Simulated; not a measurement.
GaCo: single-point calculation

- system: GaCo (2 atoms in the cell)
- method: DFT, LDA, PAW with the program's default frozen-core files, scalar-relativistic, spin-polarised

The structure derives from an entry of the Crystallography Open Database. It belongs to a series of runs on one base structure; here: stretched by +7 % along [0.0, 0.0, 1.0] at fixed volume; collinear moments without spin-orbit coupling, PAW files.

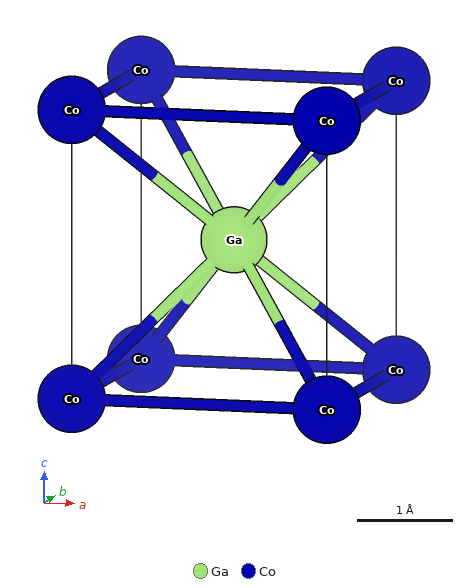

**Figure 1.** The structure (ball-and-stick view of the cell of the calculation, seen slightly off an axis). Near neighbours in the crystal (not all of them lie inside the picture): Ga has 8 Co at 2.50 Å and 4 Ga at 2.78 Å; Co has 4 Co at 2.78 Å and 8 Ga at 2.50 Å.

## The input
```yaml
crystal:
  lattice:
    - [2.7822676153, 0.0, 0.0]
    - [0.0, 2.7822676153, 0.0]
    - [0.0, 0.0, 3.07946]
  atoms:
    - { symbol: Ga, position: [0.5, 0.5, 0.5] }
    - { symbol: Co, position: [0.0, 0.0, 0.0], spin: 2.0 }
magnetization:
  spin_polarized: true
kpoints:
  mp_grid: { grid: [11, 11, 10] }
scf:
  occupations: { method: fermi_dirac, width: 0.025 }
  lower_state_search: "off"
hamiltonian:
  xc: lda
  pseudopotentials: { kind: paw }
output:
  forces: true
  stress: true
  eigenvalues: true
  write_density: true
  write_potential: true
  elf: true
  volumetric_format: npy
```

Command:
```bash
dft run input.yaml --threads 2 --pin off --max-ram 4096MiB --backend cpu --events-out ev --progress --plain --runs-dir out
```

## What the program printed
```
Engine: dft, aarch64-unknown-linux-gnu
Pseudopotentials: kind: paw
Pseudopotential: Ga, paw, valence charge 13, recommended cutoff 420 eV (normal), Ga.paw
Pseudopotential: Co, paw, valence charge 17, recommended cutoff 420 eV (normal), Co.paw
Functional definition: SPW92
  exchange = slater_x
  correlation = pw_c
Crystal: 2 atoms, lattice volume = 23.838 Å³
Basis set: ecut = 420 eV, 479 PW (Γ)
Bands: 20, of which v1, the nominal top of the filled ones, is band 15 counted from 1 (14 counted from 0)
Symmetry: 16 space group operations
Space group: P4/mmm (ITA 123), of the structure as read, at distance tolerance 2.9e-5 Å
Magnetic group: BNS 123.339 (UNI 999), of the structure as read, at distance tolerance 2.9e-5 Å
k-points: 126 of 1210
Non-local potential: Ga, projectors of the file, l = 0: 2, l = 1: 2, l = 2: 3, l = 3: 1
Non-local potential: Co, projectors of the file, l = 0: 3, l = 1: 2, l = 2: 3, l = 3: 1
PAW form: soft (Blöchl's): semilocal exchange-correlation on the pseudo side does not see the compensation charge
PAW frozen core: Ga, regenerated for the run's functional, and the local potential with it (the file was generated under x = pbe(κ = 0.804, μ = 0.2195149727645171), c = pbe(β = 0.06672455060314922))
PAW frozen core: Co, regenerated for the run's functional, and the local potential with it (the file was generated under x = pbe(κ = 0.804, μ = 0.2195149727645171), c = pbe(β = 0.06672455060314922))
PAW one-centre angular grid: Ga, 590 points (default); XC on 64 Gauss nodes
PAW one-centre angular grid: Co, 590 points (default); XC on 64 Gauss nodes
Initial density: superposition of atomic densities (chi_scale 0.1, normalization cell)
Starting moments: Σ|m| = 2 μB on 1 of 2 sites
Initial wavefunctions: pseudopotential atomic-orbital guess
Functional: x = slater, c = lda
SCF iter   1: F=—  HF=-8770.693646 eV  |F-HF|=—  |Δ(HF+E_count)|=         —  Δρ=1.50e-1 (↑4.95e-2 ↓1.50e-1)  dr2=3.70e0  dr2_m=1.95e0  M=0.703 μB ∫|m|=0.908 μB  β_m=0.30  ethr=3.10e-3  ⟨swp⟩=5.0  Hψ=21205  notcnv=0
preconditioner: auto → none  [metal: Δε(μ)=0.022 eV  Ē_g=14.368 eV  σ=0.025 eV  W_gap=0.21  n_scr=6 (ndim 8)  ℏωp=35.7 eV  f_vac=0.000  D(μ)=1.28/eV (n_scr^D=14)  sad-step TF]
SCF iter   2: F=—  HF=-8770.371982 eV  |F-HF|=—  |Δ(HF+E_count)|=   3.22e-1  Δρ=8.22e-2 (↑8.22e-2 ↓5.94e-2)  dr2=4.38e-1  dr2_m=9.85e-1  M=0.704 μB ∫|m|=0.920 μB  β_m=0.30  ethr=3.10e-3  ⟨swp⟩=2.4  Hψ=9846  notcnv=0  defer=161
SCF iter   3: F=—  HF=-8770.280039 eV  |F-HF|=—  |Δ(HF+E_count)|=   9.19e-2  Δρ=5.90e-2 (↑5.90e-2 ↓5.58e-2)  dr2=1.48e-1  dr2_m=6.82e-1  M=0.629 μB ∫|m|=0.831 μB  β_m=0.30  ethr=1.46e-3  ⟨swp⟩=2.5  Hψ=8443  notcnv=0  defer=159
SCF iter   4: F=—  HF=-8770.263388 eV  |F-HF|=—  |Δ(HF+E_count)|=   1.67e-2  Δρ=5.13e-2 (↑5.13e-2 ↓4.45e-2)  dr2=8.33e-3  dr2_m=4.97e-1  M=0.552 μB ∫|m|=0.748 μB  β_m=0.30  ethr=4.94e-4  ⟨swp⟩=3.1  Hψ=9517  notcnv=0  defer=159
SCF iter   5: F=—  HF=-8770.301162 eV  |F-HF|=—  |Δ(HF+E_count)|=   3.78e-2  Δρ=4.61e-2 (↑4.61e-2 ↓4.30e-2)  dr2=2.55e-3  dr2_m=4.33e-1  M=0.453 μB ∫|m|=0.643 μB  β_m=0.30  ethr=2.78e-5  ⟨swp⟩=2.1  Hψ=10079  notcnv=0  defer=151
SCF iter   6: F=—  HF=-8770.330735 eV  |F-HF|=—  |Δ(HF+E_count)|=   2.96e-2  Δρ=4.13e-2 (↑4.13e-2 ↓3.93e-2)  dr2=1.36e-3  dr2_m=3.55e-1  M=0.374 μB ∫|m|=0.557 μB  β_m=0.30  ethr=8.48e-6  ⟨swp⟩=2.6  Hψ=9819  notcnv=0  defer=151
SCF iter   7: F=—  HF=-8770.352139 eV  |F-HF|=—  |Δ(HF+E_count)|=   2.14e-2  Δρ=3.50e-2 (↑3.44e-2 ↓3.50e-2)  dr2=9.03e-5  dr2_m=2.64e-1  M=0.323 μB ∫|m|=0.492 μB  β_m=0.30  ethr=4.52e-6  ⟨swp⟩=2.0  Hψ=9976  notcnv=0  defer=148
SCF iter   8: F=—  HF=-8770.368071 eV  |F-HF|=—  |Δ(HF+E_count)|=   1.59e-2  Δρ=2.96e-2 (↑2.91e-2 ↓2.96e-2)  dr2=9.51e-5  dr2_m=1.88e-1  M=0.288 μB ∫|m|=0.440 μB  β_m=0.30  ethr=3.01e-7  ⟨swp⟩=2.1  Hψ=9961  notcnv=0  defer=147
SCF iter   9: F=—  HF=-8770.379086 eV  |F-HF|=—  |Δ(HF+E_count)|=   1.10e-2  Δρ=2.48e-2 (↑2.43e-2 ↓2.48e-2)  dr2=1.85e-4  dr2_m=1.32e-1  M=0.262 μB ∫|m|=0.397 μB  β_m=0.30  ethr=3.01e-7  ⟨swp⟩=2.1  Hψ=9542  notcnv=0  defer=146
Mixer restart at iter 9: flushing history
spin-set hold released at iteration 9 (site moments contracting): the magnetisation degrees of freedom join the quasi-Newton model from the next iteration; the mixer history was flushed
SCF iter  10: F=—  HF=-8770.386637 eV  |F-HF|=—  |Δ(HF+E_count)|=   7.55e-3  Δρ=2.06e-2 (↑2.06e-2 ↓2.01e-2)  dr2=1.47e-4  dr2_m=9.04e-2  M=0.244 μB ∫|m|=0.361 μB  β_m=0.46  ethr=3.01e-7  ⟨swp⟩=2.0  Hψ=9169  notcnv=0  defer=145
SCF iter  11: F=—  HF=-8770.408026 eV  |F-HF|=—  |Δ(HF+E_count)|=   2.14e-2  Δρ=1.80e-2 (↑2.45e-3 ↓1.80e-2)  dr2=4.40e-2  dr2_m=2.15e-2  M=0.149 μB ∫|m|=0.211 μB  β_m=0.40  ethr=3.01e-7  ⟨swp⟩=2.7  Hψ=12022  notcnv=0  defer=143
SCF iter  12: F=—  HF=-8770.406601 eV  |F-HF|=—  |Δ(HF+E_count)|=   1.43e-3  Δρ=4.90e-3 (↑4.77e-3 ↓4.90e-3)  dr2=2.36e-5  dr2_m=5.07e-3  M=0.099 μB ∫|m|=0.139 μB  β_m=0.70  ethr=3.01e-7  ⟨swp⟩=2.8  Hψ=12045  notcnv=0  defer=126
SCF iter  13: F=—  HF=-8770.408887 eV  |F-HF|=—  |Δ(HF+E_count)|=   2.29e-3  Δρ=2.23e-3 (↑2.23e-3 ↓1.90e-3)  dr2=1.81e-5  dr2_m=9.26e-4  M=0.057 μB ∫|m|=0.075 μB  β_m=0.85  ethr=7.86e-8  ⟨swp⟩=2.6  Hψ=11034  notcnv=0  defer=134
SCF iter  14: F=—  HF=-8770.409722 eV  |F-HF|=—  |Δ(HF+E_count)|=   8.35e-4  Δρ=6.32e-4 (↑6.32e-4 ↓4.75e-4)  dr2=4.69e-5  dr2_m=4.10e-5  M=0.018 μB ∫|m|=0.022 μB  β_m=0.83  ethr=6.03e-8  ⟨swp⟩=2.9  Hψ=10095  notcnv=0  defer=133
SCF iter  15: F=—  HF=-8770.409744 eV  |F-HF|=—  |Δ(HF+E_count)|=   2.21e-5  Δρ=3.28e-4 (↑3.28e-4 ↓2.70e-4)  dr2=7.15e-6  dr2_m=1.28e-5  M=0.010 μB ∫|m|=0.012 μB  β_m=0.74  ethr=6.03e-8  ⟨swp⟩=2.0  Hψ=8664  notcnv=0  defer=133
SCF iter  16: F=—  HF=-8770.409752 eV  |F-HF|=—  |Δ(HF+E_count)|=   7.30e-6  Δρ=1.38e-4 (↑8.99e-5 ↓1.38e-4)  dr2=6.62e-7  dr2_m=2.61e-6  M=0.004 μB ∫|m|=0.005 μB  β_m=0.87  ethr=2.38e-8  ⟨swp⟩=2.0  Hψ=7176  notcnv=0  defer=133
SCF iter  17: F=—  HF=-8770.409754 eV  |F-HF|=—  |Δ(HF+E_count)|=   2.17e-6  Δρ=3.09e-5 (↑3.09e-5 ↓2.58e-5)  dr2=2.50e-8  dr2_m=1.64e-7  M=0.001 μB ∫|m|=0.001 μB  β_m=0.93  ethr=3.33e-10  ⟨swp⟩=8.6  Hψ=34841  notcnv=0
SCF iter  18: F=—  HF=-8770.409754 eV  |F-HF|=—  |Δ(HF+E_count)|=   2.01e-7  Δρ=1.29e-5 (↑1.29e-5 ↓1.16e-5)  dr2=4.44e-8  dr2_m=1.29e-8  M=0.000 μB ∫|m|=0.000 μB  β_m=0.75  ethr=8.33e-11  ⟨swp⟩=8.9  Hψ=34246  notcnv=0
iter 19 did not close the SCF: its close was put off for a magnetic moment that had not settled (scf_convergence_deferred on its scf_iter line)
SCF iter  19: F=-8770.409754 eV  HF=-8770.409754 eV  |F-HF|=1.56e-9  |Δ(HF+E_count)|=   3.79e-8  Δρ=2.54e-6 (↑2.38e-6 ↓2.54e-6)  dr2=1.30e-9  dr2_m=9.47e-10  M=0.000 μB ∫|m|=0.000 μB  β_m=0.77  ethr=8.33e-11  ⟨swp⟩=8.7  Hψ=31210  notcnv=0
iter 20 did not close the SCF: its close was put off for a magnetic moment that had not settled (scf_convergence_deferred on its scf_iter line)
SCF iter  20: F=-8770.409754 eV  HF=-8770.409754 eV  |F-HF|=1.13e-10  |Δ(HF+E_count)|=  3.44e-10  Δρ=1.54e-6 (↑1.54e-6 ↓5.37e-7)  dr2=2.16e-10  dr2_m=1.97e-10  M=0.000 μB ∫|m|=0.000 μB  β_m=0.83  ethr=4.34e-12  ⟨swp⟩=4.5  Hψ=25648  notcnv=0
SCF iter  21: F=-8770.409754 eV  HF=-8770.409754 eV  |F-HF|=2.55e-11  |Δ(HF+E_count)|=  1.60e-10  Δρ=3.30e-7 (↑2.51e-7 ↓3.30e-7)  dr2=4.00e-11  dr2_m=9.18e-12  M=-0.000 μB ∫|m|=0.000 μB  ethr=1.00e-12  ⟨swp⟩=4.0  Hψ=24524  notcnv=0
WARN: the starting moments were not kept: the SCF closed with an absolute magnetisation of 8.4e-6 μB, where they sum to 2 μB in size (1 site). That is at most 0.1 of that sum. Measured as dr2_m measures the in/out step, that magnetisation stands 1.6e-10 eV from none, at or under the dr2_threshold of 1.0e-7 eV: it is no larger than a step whose dr2_m would equal this threshold. The system may hold no moment; this SCF shows only that its start led to no more than that. To try another start: raise the starting moments (crystal.atoms[].spin, magnetization.per_species, magnetization.initial_magnetization, or on a non-collinear deck that types none of these the spinor_matrix: blocks that start its atoms; where the total moment is fixed, keep their sum and leave initial_magnetization as it is; typed ones take the place of any that the run laid by itself, positive ones on a crystal's lanthanoids without a Hubbard term where scf.initial_density.shell_occupations: [] is typed) or, if the notice of its spin-set hold's release reads "site moments contracting" or "site moments show no strong build", lengthen the hold (scf.mixing.spin_hold: { on: { confirm: 4 } }). Each may lead to a state that holds a moment. A second SCF, from the converged charge density, with the starting moments and any scf.initial_density.shell_occupations laid on it anew, would have followed, and was not run: the deck does not ask for one (magnetization.retry_lost_moments is false, the default). To let it run, set magnetization.retry_lost_moments: true and run the deck again, where that key's refused combinations let it; where memory then withholds it, that run's warning says so.
SCF 1 converged in 21 iterations: F = -8770.409754 eV  dr2 = 4.00e-11
  greatest PAW one-centre occupation: 1.002 electrons in one spin orbital (limit 2), on the Co atom at site 1 (counted from 0), in its partial waves of l = 1
```

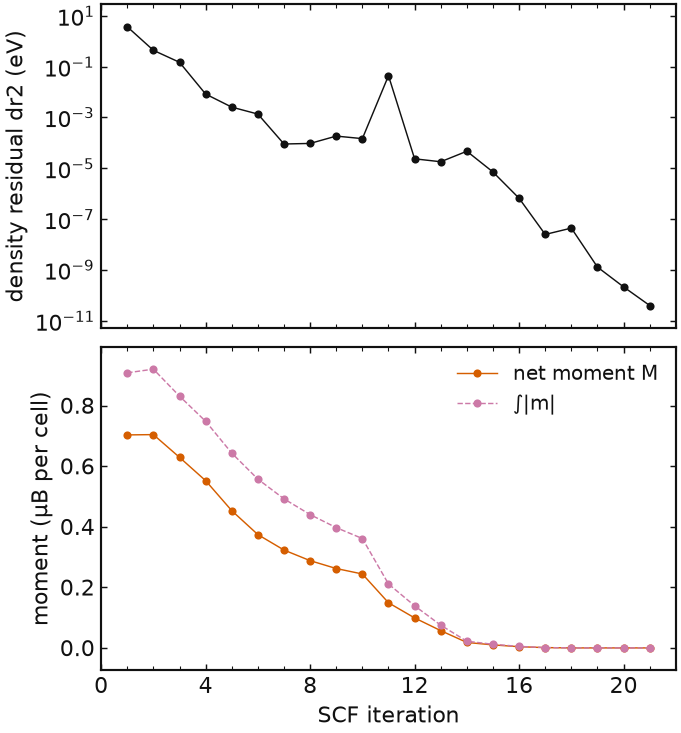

**Figure 2.** Convergence of the self-consistent field: density residual dr2 and magnetic moment against the SCF iteration. The residual falls unevenly and jumps up by a factor of two or more 2 times on the way down. The net moment goes from 0.7 to 0.0 μB per cell, and ∫|m| falls to zero.

```
SCF converged after 21 iterations
Magnetization: -0.0000 μB (15.0000 up, 15.0000 down)
Absolute magnetization: 0.0000 μB (∫|ρ↑−ρ↓|, with the PAW one-centre terms)
Spin contamination: 0.0000 ħ² per cell (⟨S²⟩ above its minimum at these occupations)
Per-site moments (μB) at R_I (Å): [(8.768048238981914e-8, 1.0305299373048409), (-7.878815048476213e-6, 1.0305299373048409)]
Free energy (F): -8770.409754 eV
Harris-Foulkes:  -8770.409754 eV  (|F-HF|=2.55e-11)
Internal energy: -8770.407173 eV  (E = F + TS)
E sigma→0 (E₀):  -8770.408463 eV
Entropy (-TS):   -0.002582 eV (-1.291 meV/atom)
Fermi energy:    16.328983 eV
--- Per-component energies (eV) ---
  E_band       = -225.366602
  E_kinetic    = 574.059395
  E_local      = -4493.032287  (includes V_loc(G=0)·N_el)
  E_nonlocal   = 891.561893
  E_hartree    = 1988.536400
  E_xc         = -227.407797
  E_vxc        = -264.553727  (∫ρ·V_xc dr)
  E_paw        = -3369.457126  (= ΣΔE_a)
  E_vpaw       = -910.474930  (= ΣTr[D̂ρ^β])
  E_aug_tail   = -0.000103  (compensation charges beyond the density's cutoff)
  E_ewald      = -4136.814277
  E_core_change = 2.146731  (= ΣΔE_core)
  E_smearing   = -0.002582  (= −TS)
  E_closure    = 0.000000  (closes the sum)
  Σ components = -8770.409754   (vs F -8770.409754, Δ=0.00e0)
--- Forces (eV/Å), atoms counted from 1 ---
  atom   1  Ga     0.00000000    -0.00000000    -0.00000000
  atom   2  Co    -0.00000000     0.00000000     0.00000000
  max |Σ_I F_I| component: 1.93e-29 eV/Å
--- Stress (GPa, compression-positive) ---
      -11.679810      -0.000000      -0.000000
       -0.000000     -11.679810      -0.000000
       -0.000000      -0.000000     -15.428877
  P = ⅓ Tr σ = -12.9295 GPa (-129.295 kbar)
--- Band table (eV; the first three rows and the last of 252) ---
  k-point 0 ↑: bands = ["-77.3605", "-41.0902", "-41.0612", "-41.0612", "1.1913", "1.2916", "1.5946", "1.5946", "1.6330", "4.3865", "13.9087", "13.9127", "15.7381", "15.7381", "15.9923", "19.4156", "22.8523", "22.8523", "25.8538", "28.3756"]
  k-point 1 ↑: bands = ["-77.3604", "-41.0920", "-41.0611", "-41.0611", "1.1947", "1.3072", "1.5904", "1.5904", "1.6342", "4.5520", "13.7906", "13.9232", "15.6534", "15.6534", "15.9916", "18.4865", "23.1278", "23.1278", "27.1786", "28.3863"]
  k-point 2 ↑: bands = ["-77.3601", "-41.0966", "-41.0608", "-41.0608", "1.2038", "1.3471", "1.5794", "1.5794", "1.6373", "5.0456", "13.2489", "13.9511", "15.4480", "15.4480", "15.9897", "17.0514", "23.9017", "23.9017", "28.4176", "29.4895"]
  k-point 125 ↓: bands = ["-77.3507", "-41.1100", "-41.1099", "-41.0975", "1.2888", "1.3616", "1.3647", "1.7398", "1.7904", "12.2224", "12.4833", "12.5002", "16.1132", "16.3404", "17.2195", "19.5667", "19.6154", "20.6151", "20.9653", "22.0639"]
```

## File v_z.tsv
```
# z_ang	v_es[eV]	v_tot_up[eV]	v_tot_dn[eV]
# format = dft-planar-average/11
# xc	lda
# density_cutoff_ev	1680
# datasets	Ga=:simpson_from_first_knot:soft:shift=-2981024	Co=:simpson_from_first_knot:soft:shift=-1733228
# lattice	2.782267615	0.000000000	0.000000000
# lattice	0.000000000	2.782267615	0.000000000
# lattice	0.000000000	0.000000000	3.079460000
# sites	2
# site	31	1.391133808	1.391133808	1.539730000
# site	27	0.000000000	0.000000000	0.000000000
0.000000	2.837509e0	-1.142802e1	-1.142802e1
0.128311	3.258664e0	-1.085583e1	-1.085583e1
0.256622	4.441508e0	-9.265397e0	-9.265401e0
0.384933	6.172740e0	-6.985202e0	-6.985206e0
0.513243	8.118172e0	-4.485281e0	-4.485286e0
0.641554	9.708235e0	-2.448026e0	-2.448032e0
0.769865	1.047087e1	-1.419599e0	-1.419606e0
0.898176	1.038837e1	-1.453119e0	-1.453125e0
1.026487	9.770783e0	-2.217399e0	-2.217404e0
1.154797	9.055190e0	-3.186120e0	-3.186124e0
1.283108	8.510418e0	-3.976703e0	-3.976706e0
1.411419	8.186064e0	-4.462383e0	-4.462385e0
1.539730	8.078166e0	-4.623923e0	-4.623925e0
1.668041	8.186064e0	-4.462383e0	-4.462385e0
1.796352	8.510418e0	-3.976703e0	-3.976706e0
1.924663	9.055190e0	-3.186120e0	-3.186124e0
2.052973	9.770783e0	-2.217399e0	-2.217404e0
2.181284	1.038837e1	-1.453119e0	-1.453125e0
2.309595	1.047087e1	-1.419599e0	-1.419606e0
2.437906	9.708235e0	-2.448026e0	-2.448032e0
2.566217	8.118172e0	-4.485281e0	-4.485286e0
2.694527	6.172740e0	-6.985202e0	-6.985206e0
2.822838	4.441508e0	-9.265397e0	-9.265401e0
2.951149	3.258664e0	-1.085583e1	-1.085583e1
```

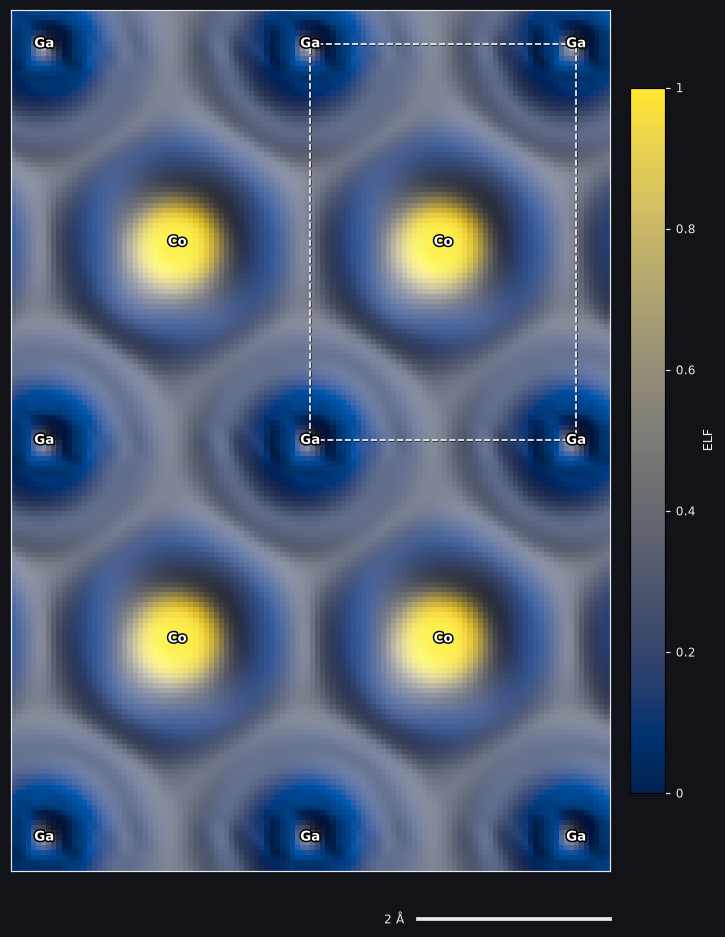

**Figure 3.** Electron localisation function on the (011̄) plane of the conventional cell. The section cuts through Ga and Co sites. Ga–Co (2.50 Å): the ELF is about 0.30 at the midpoint; no shared electron pair. Ga–Ga (2.78 Å): the ELF is about 0.35 at the midpoint, which marks nearly free electrons, as in a simple metal. Co–Co (2.78 Å): the ELF is about 0.35 at the midpoint, which marks metallic bonding. The strong features right at Co lie inside the PAW spheres (semicore, d or f shells) and say nothing about bonding. The fields are those of the smooth PAW valence density.

## Summary

| quantity | value |
| --- | --- |
| outcome | converged |
| space group (tolerance 0.01 Å) | P4/mmm (123) |
| electrons treated | 30 |
| free energy | −8770.4098 eV |
| Fermi energy | 16.329 eV |
| net moment of the cell | 0.00 μB |
| integrated absolute moment | 0.00 μB |
| pressure | −12.93 GPa |
| largest force (length of the vector) | under 0.001 eV/Å |
| hardware | 2 threads of Arm Neoverse V1, 24 GiB of memory available, shared host |
| wall time | 11 s (CPU time 21 s) |
| peak memory | 0.38 GiB |

The program warns: some starting moments were not kept. The cell is under a tension of 12.9 GPa at this level, so it is not at its equilibrium volume.
